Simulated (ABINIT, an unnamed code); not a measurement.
# KIO3 (R3): G0W0 with ABINIT, start to end, part 3 of 3

How does a plane-wave GW calculation on KIO3 (R3) run from the first input to the gap?

ABINIT 10.8.3; PBEsol and many-body steps on it, plane waves. Known limits of the many-body steps: not at the basis limit; no spin-orbit coupling; coarse k mesh.

So far. Step 3 (Bands along the symmetry lines): The gap is 2.457 eV, as in the run before at this level. Step 4 (Empty states on the mesh, 2×2×2 mesh, 183 bands): On this mesh the gap is 2.457 eV.

### Step 5. Screening, 2×2×2 mesh, 167 bands, screening to 176.9 eV

The RPA dielectric matrix is built and inverted for each q.

This step: RPA screening on PBEsol, plane waves, norm-conserving pseudopotentials.

run.abi reads:

```
acell 3*1.0 Angstrom
rprim 
  3.155098949409 1.821597227778 2.678999402088
  -3.155098949409 1.821597227778 2.678999402088
  0.000000000000 -3.643194455506 2.678999402123
ntypat 3
znucl 19 53 8
natom 5
typat 1 2 3 3 3
xred 
  0.505789000000 0.505789000000 0.505789000000
  0.004742000000 0.004742000000 0.004742000000
  0.599984000000 0.035378000000 0.057337000000
  0.035378000000 0.057337000000 0.599984000000
  0.057337000000 0.599984000000 0.035378000000
pp_dirpath "pseudos"
pseudos "K.upf, I.upf, O.upf"
ecut 36
ngkpt 2 2 2
nshiftk 1
shiftk 0 0 0
kptopt 1
chksymbreak 0
istwfk *1
occopt 1
irdwfk 1
optdriver 3
nband 167
ecuteps 6.5
inclvkb 2
awtr 1
symchi 1
indata_prefix "in"
outdata_prefix "out"
tmpdata_prefix "tmp"
```

Started as:

```console
OMP_NUM_THREADS=1 mpirun -n 4 abinit run.abi > log
```

Numbers of over 12 decimals in the logs are rounded to 6 here.

The log of the run:

```text
.Version 10.8.3 of ABINIT. v10.8.2 released Aug 2026.

 Symmetries : space group R3 (#146); Bravais hR (rhombohedral)
[... echo of the input left out ...]
== DATASET  1 ==================================================================
-   mpi_nproc: 4, omp_nthreads: 1 (-1 if OMP is not activated)

--- !DatasetInfo
iteration_state: {dtset: 1, }
dimensions: {natom: 5, nkpt: 4, mband: 167, nsppol: 1, nspinor: 1, nspden: 1, mpw: 6433, }
cutoff_energies: {ecut:  36.0, pawecutdg:  -1.0, }
electrons: {nelect:   3.40000000E+01, charge:   0.00000000E+00, occopt:   1.00000000E+00, tsmear:   1.00000000E-02, }

 SCREENING: Calculation of the susceptibility and dielectric matrices

 Based on a program developped by R.W. Godby, V. Olevano, G. Onida, and L. Reining.
 Incorporated in ABINIT by V. Olevano, G.-M. Rignanese, and M. Torrent.
.Using double precision arithmetic ; gwpc =  8

[... cell and pseudopotentials left out ...]
--------------------------------------------------------------------------------

 ==== K-mesh for the wavefunctions ====
 Number of points in the irreducible wedge :     4
[... list of points left out ...]
 Together with  3 symmetry operations and time-reversal symmetry
 yields     8 points in the full Brillouin Zone.

 ==== Q-mesh for the screening function ====
 Number of points in the irreducible wedge :     4
[... list of points left out ...]
 Together with  3 symmetry operations and time-reversal symmetry
 yields     8 points in the full Brillouin Zone.

 setmesh: FFT mesh size selected  =    36x   36x   36
          total number of points  =        46656

 vcoul_init : cutoff-mode = AUXILIARY_FUNCTION
 q-points for optical limit:   1
     1)      0.000010    0.000020    0.000030

- screening: taking advantage of time-reversal symmetry
- Maximum band index for partially occupied states nbvw = 17
- Remaining bands to be divided among processors   nbcw = 150
- Number of bands treated by each node ~37

 Number of electrons calculated from density =   34.0000; Expected =   34.0000
 average of density, n =  0.054537
 r_s =    1.6358
 omega_plasma =   22.5269 [eV]

 calculating chi0 at frequencies [eV] :
  1    0.000000E+00    0.000000E+00
  2    0.000000E+00    2.252694E+01

--------------------------------------------------------------------------------
  q-point number  1        q = ( 0.000000, 0.000000, 0.000000) [r.l.u.]
--------------------------------------------------------------------------------
[... chi0 elements left out ...]
 For q-point:  0.000010 0.000020 0.000030
  dielectric constant =   4.2765
  dielectric constant without local fields =   5.0905

  Average fulfillment of the sum rule on Im[epsilon] for q-point    1 :     69.66  [%]
[... wings left out ...]
  q-point number  2        q = ( 0.500000, 0.000000, 0.000000) [r.l.u.]
--------------------------------------------------------------------------------
[... chi0 elements left out ...]
  Average fulfillment of the sum rule on Im[epsilon] for q-point    2 :     75.20  [%]

 [... 2 further q-points ...]
```

Numbers from this step:

| Quantity | Value |
| --- | --- |
| ε∞ with local fields, on this mesh, along the program's q direction | 4.277 |
| the same without local fields | 5.090 |
| plasma frequency | 22.53 eV |
| plane waves in the screening matrix | 467 |

Local fields lower ε∞ by 16 %. On a Γ-centred mesh this coarse the value itself is usually too large, while a short band sum pulls it down.

### Step 6. Self-energy, 2×2×2 mesh, 167 bands, screening to 176.9 eV

The self-energy is evaluated for the states that the input lists, and the levels follow from it, in one-shot runs by the linearised quasiparticle equation.

This step: G0W0 on PBEsol, plane waves, norm-conserving pseudopotentials.

run.abi: that of step 5 with these lines changed.

```diff
@@ -26,8 +26,17 @@
 irdwfk 1
-optdriver 3
+optdriver 4
 nband 167
+gwcalctyp 0
+ecutsigx 36
+symsigma 1
+nkptgw 2
+kptgw 
+  0.5000000000 0.5000000000 0.5000000000
+  0.0000000000 0.0000000000 0.0000000000
+bdgw 
+  16 19
+  15 20
 ecuteps 6.5
-inclvkb 2
-awtr 1
-symchi 1
+irdscr 1
+ppmodel 1
 indata_prefix "in"
```

The log of the run:

```text
.Version 10.8.3 of ABINIT. v10.8.2 released Aug 2026.

 Symmetries : space group R3 (#146); Bravais hR (rhombohedral)
[... echo of the input left out ...]
== DATASET  1 ==================================================================
-   mpi_nproc: 4, omp_nthreads: 1 (-1 if OMP is not activated)

--- !DatasetInfo
iteration_state: {dtset: 1, }
dimensions: {natom: 5, nkpt: 4, mband: 167, nsppol: 1, nspinor: 1, nspden: 1, mpw: 6433, }
cutoff_energies: {ecut:  36.0, pawecutdg:  -1.0, }
electrons: {nelect:   3.40000000E+01, charge:   0.00000000E+00, occopt:   1.00000000E+00, tsmear:   1.00000000E-02, }

 SIGMA: Calculation of the GW corrections

 Based on a program developped by R.W. Godby, V. Olevano, G. Onida, and L. Reining.
 Incorporated in ABINIT by V. Olevano, G.-M. Rignanese, and M. Torrent.
.Using double precision arithmetic ; gwpc =  8

[... cell and pseudopotentials left out ...]
--------------------------------------------------------------------------------

 ==== K-mesh for the wavefunctions ====
 Number of points in the irreducible wedge :     4
[... list of points left out ...]
 Together with  3 symmetry operations and time-reversal symmetry
 yields     8 points in the full Brillouin Zone.

 ==== Q-mesh for screening function ====
 Number of points in the irreducible wedge :     4
[... list of points left out ...]
 Together with  3 symmetry operations and time-reversal symmetry
 yields     8 points in the full Brillouin Zone.

 vcoul_init : cutoff-mode = AUXILIARY_FUNCTION
 q-points for optical limit:   1
     1)      0.000010    0.000020    0.000030
 setmesh: FFT mesh size selected  =    48x   48x   48
          total number of points  =       110592

 Number of electrons calculated from density =   34.0000; Expected =   34.0000
 average of density, n =  0.054537
 r_s =    1.6358
 omega_plasma =   22.5269 [eV]

 === KS Band Gaps ===
  >>>> For spin  1
   Minimum direct gap =   2.4574 [eV], located at k-point      :   0.5000  0.5000  0.5000
   Fundamental gap    =   2.4574 [eV], Top of valence bands at :   0.5000  0.5000  0.5000
                                       Bottom of conduction at :   0.5000  0.5000  0.5000
 SIGMA fundamental parameters:
 PLASMON POLE MODEL  1
 number of plane-waves for SigmaX                 6433
 number of plane-waves for SigmaC and W            467
 number of plane-waves for wavefunctions          6433
 number of bands                                   167
 number of independent spin polarizations            1
 number of spinorial components                      1
 number of k-points in IBZ                           4
 number of q-points in IBZ                           4
 number of symmetry operations                       3
 number of k-points in BZ                            8
 number of q-points in BZ                            8
 number of frequencies for dSigma/dE                 9
 frequency step for dSigma/dE [eV]                0.25
 number of omega for Sigma on real axis              0
 max omega for Sigma on real axis  [eV]           0.00
 zcut for avoiding poles [eV]                     0.10

 EPSILON^-1 parameters (SCR file):
 dimension of the eps^-1 matrix on file            467
 dimension of the eps^-1 matrix used               467
 number of plane-waves for wavefunctions          6433
 number of bands                                   167
 number of q-points in IBZ                           4
 number of frequencies                               2
 number of real frequencies                          1
 number of imag frequencies                          1

 matrix elements of self-energy operator (all in [eV])

 Perturbative Calculation

--- !SelfEnergy_ee
iteration_state: {dtset: 1, }
kpoint     : [   0.500,    0.500,    0.500, ]
spin       : 1
KS_gap     :    2.457
QP_gap     :    4.175
Delta_QP_KS:    1.718
data: !SigmaeeData |
     Band     E0 <VxcDFT>   SigX SigC(E0)      Z dSigC/dE  Sig(E)    E-E0       E
       16   1.318 -19.348 -24.620   4.709   0.754  -0.326 -19.773  -0.425   0.894
       17   1.914 -16.956 -20.562   2.888   0.782  -0.278 -17.517  -0.561   1.352
       18   4.371 -13.616  -9.527  -2.656   0.807  -0.239 -12.459   1.156   5.527
       19   4.371 -13.616  -9.527  -2.656   0.807  -0.239 -12.459   1.156   5.527

--- !SelfEnergy_ee
iteration_state: {dtset: 1, }
kpoint     : [   0.000,    0.000,    0.000, ]
spin       : 1
KS_gap     :    5.973
QP_gap     :    7.269
Delta_QP_KS:    1.296
data: !SigmaeeData |
     Band     E0 <VxcDFT>   SigX SigC(E0)      Z dSigC/dE  Sig(E)    E-E0       E
       15   0.613 -18.621 -23.990   4.662   0.756  -0.323 -19.155  -0.534   0.078
       16   0.613 -18.621 -23.990   4.662   0.756  -0.323 -19.155  -0.534   0.078
       17   0.870 -18.685 -24.138   4.781   0.754  -0.327 -19.191  -0.506   0.364
       18   6.843  -9.380  -5.052  -3.388   0.840  -0.190  -8.590   0.790   7.632
       19   8.373 -16.604 -10.953  -3.497   0.781  -0.280 -14.921   1.682  10.055
       20   8.373 -16.604 -10.953  -3.497   0.781  -0.280 -14.921   1.682  10.055

== END DATASET(S) ==============================================================
================================================================================

 -outvars: echo values of variables after computation  --------
           etotal      0.0000000000E+00
            nband         167
             nkpt           4
          spgroup         146
 [... the other variables as echoed above ...]

 Calculation completed.
```

This step gave:

```yaml
g0w0_gap_on_the_points_computed: 4.175 eV
starting_gap_on_the_mesh: 2.457 eV
k_of_the_valence_top: 0.5, 0.5, 0.5
k_of_the_conduction_bottom: 0.5, 0.5, 0.5
z_at_the_valence_top: 0.782
z_at_the_conduction_bottom: 0.807
least_direct_g0w0_gap_on_the_computed_points: 4.175 eV
```

The gap on the mesh goes from 2.46 eV to 4.17 eV, a correction of +1.72 eV.

Limits: finite bands, cutoff and mesh; no spin-orbit coupling; coarse k mesh. v1 is the top filled band, c1 the lowest empty one. The levels before and after the correction (eV, zero at the valence-band top of each column):

|  | conduction bottom | valence top |
| --- | --- | --- |
| Kohn-Sham | 2.46 | 0.00 |
| G0W0 | 4.17 | 0.00 |

|  | level | energy (eV) |
| --- | --- | --- |
| Kohn-Sham | (0.5 0.5 0.5) v2 | -0.595 |
| Kohn-Sham | (0.5 0.5 0.5) v1 | 0.000 |
| Kohn-Sham | (0.5 0.5 0.5) c1-c2 | 2.457 |
| G0W0 | (0.5 0.5 0.5) v2 | -0.458 |
| G0W0 | (0.5 0.5 0.5) v1 | 0.000 |
| G0W0 | (0.5 0.5 0.5) c1-c2 | 4.175 |

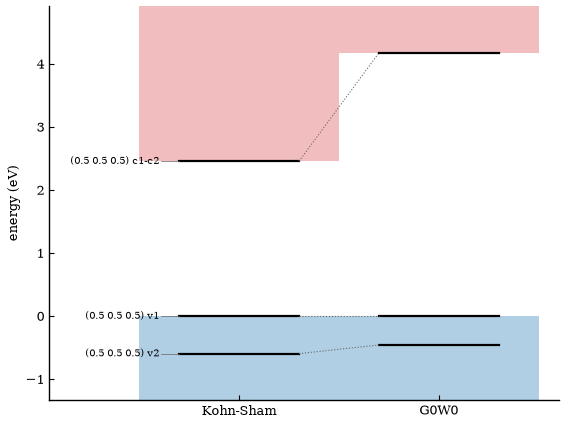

Levels before and after the correction. Shaded: valence and conduction bands.

### Step 8. Outcome

```yaml
pbesol_gap: 2.46 eV, direct
g0w0_gap_on_the_mesh: 4.17 eV
gw_settings: 2×2×2 mesh, 167 bands, screening to 176.9 eV, Godby-Needs plasmon pole
known_limits: not at the basis limit; no spin-orbit coupling; coarse k mesh
```

What this shows: G0W0 moves the gap on the mesh from 2.46 eV to 4.17 eV (+1.72 eV), with Z of 0.78 and 0.81 at the edges. Local fields lower the RPA ε∞ on this mesh from 5.09 to 4.28; a Γ-centred mesh this coarse tends to raise both, most where the direct gap is narrow, while a short band sum lowers them. Only 2 of the mesh's irreducible points were corrected, so a valley elsewhere could overtake. Bands and cutoff are finite, so the gap is not at the basis limit. The miss can reach some tenths of an eV and take either sign; the mesh is an error of its own. In the G0W0 run levels were corrected at 2 k points alone, so a gap called «on the mesh» is the least over those, and an edge elsewhere would be missed. The 2×2×2 mesh is coarse for this cell, which bears on the long-range parts of exchange and screening. The many-body steps are scalar-relativistic: spin-orbit coupling is not in them.

[Paths, hosts, dates, memory and timing lines, banners, echoed tables and standing remarks are left out of the program output.]

[Logs are printed without paths, hosts, clocks, repeated set-up lines and the standing remarks that a program may print on its own settings, such as how far it seeks lower states.]

[Runs of the session that timed out or met a known fault of the program may be left out.]

[Hosts, paths, dates, database ids (printed as entryN), source tags and the programs' standing remarks are cut or masked in the printed files.]

[G0W0 gaps are taken among the corrected bands and points alone; a level outside them can change the order at an edge.]

[Where the unnamed code stands beside ABINIT at settings called matched, ABINIT's density can come from a denser mesh and the files from another edition; pairs whose starting gaps differed by over 0.03 eV were left out, so agreement reads better than it is.]
